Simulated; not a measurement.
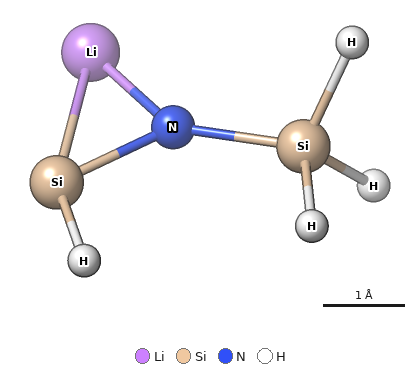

Figure 1. The structure as given in the input (ball-and-stick view, seen at a tilt). Sticks mark near contacts. Bond lengths as drawn: H–Si 1.49 to 1.53 Å, Li–N 1.83 Å, Li–Si 2.39 Å and N–Si 1.67 to 1.71 Å.

# Run report: LiSi2NH4, single-point calculation

The run: single-point calculation of LiSi2NH4. Method and program: RKS PBE0-D4/def2-TZVPP.

The geometry is a minimum found at another level. The geometry comes from this level: PBE0-D4/def2-TZVP.

What the program printed:
```
Functional definition: PBE0
  name "PBE0"
  cite "Adamo & Barone, J. Chem. Phys. 110, 6158 (1999) doi:10.1063/1.478522"
  cite "Perdew, Burke & Ernzerhof, Phys. Rev. Lett. 77, 3865 (1996) doi:10.1103/PhysRevLett.77.3865"
  parent pbe
  parameter a = 0.25
  parameter kappa = 0.804
  parameter beta = 0.06672455060314922
  exchange = (1 - a)*pbe_x(kappa = kappa, mu = beta*pi^2/3) + a*exact_x
  correlation = pbe_c(beta = beta)
1118 factors; their error is unknown
mean field evaluation 1: about -17496.1697 eV, gradient 7.5e1 eV
mean field evaluation 2: about -17406.8786 eV, gradient 1.5e2 eV
mean field evaluation 4: about -17507.4479 eV, gradient 9.8e0 eV
mean field evaluation 8: about -17507.6926 eV, gradient 1.9e-1 eV
mean field evaluation 16: about -17507.6927 eV, gradient 3.6e-5 eV
mean field -17507.69267715 eV, -643.3958387451 hartree, gradient 3.6e-5 eV, S^2 0.000000; 0 other end points of the search recorded, 0 dependent functions left out
reference -17507.69271725 eV, -643.3958402186 hartree; 21, 21 occupied and 169, 169 virtual orbitals, 1118 factors
Total energy: -17507.86389632 eV, -643.4021309332 hartree
```

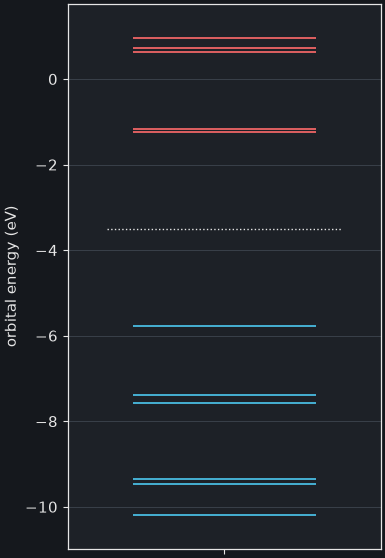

Figure 2. Orbital energies near the frontier; the dotted line parts filled from empty levels, and levels within 0.02 eV of each other stand side by side. Highest filled −5.79 eV, lowest empty −1.24 eV, 4.55 eV apart.

The run was set up as follows.

The input:
```yaml
crystal:
  periodic: [false, false, false]
  atoms:
    - {symbol: Li, position_ang: [-1.734143, 1.079268, 1.604627]}
    - {symbol: Si, position_ang: [-1.395241, 1.267361, -0.754801]}
    - {symbol: N, position_ang: [-0.562286, 0.375346, 0.391146]}
    - {symbol: Si, position_ang: [0.781963, -0.674042, 0.238063]}
    - {symbol: H, position_ang: [-0.732619, 0.998480, -2.108402]}
    - {symbol: H, position_ang: [1.269283, -0.792317, -1.168256]}
    - {symbol: H, position_ang: [1.925952, -0.205776, 1.077687]}
    - {symbol: H, position_ang: [0.447081, -2.048319, 0.719937]}
basis:
  gaussian: {orbitals: def2-TZVPP}
hamiltonian: {xc: pbe0, dispersion: d4}
output: {orbitals: {seedname: orbitals}}
```

Run as:
```bash
dft run in.yaml --threads 2 --pin off --events-out ev --progress --plain --max-ram 4352MiB
```

Summary:

- outcome: converged
- total energy: −17507.8639 eV
- mean-field energy: −17507.6927 eV
- dispersion energy: −0.1712 eV
- SCF solution under orbital rotations: stable
- HOMO: −5.79 eV
- LUMO: −1.24 eV
- hardware: 2 threads of Arm Neoverse V2, 23 GiB of memory available, shared host
- wall time: 3.1 s (CPU time 5.9 s)
- peak memory: 0.36 GiB
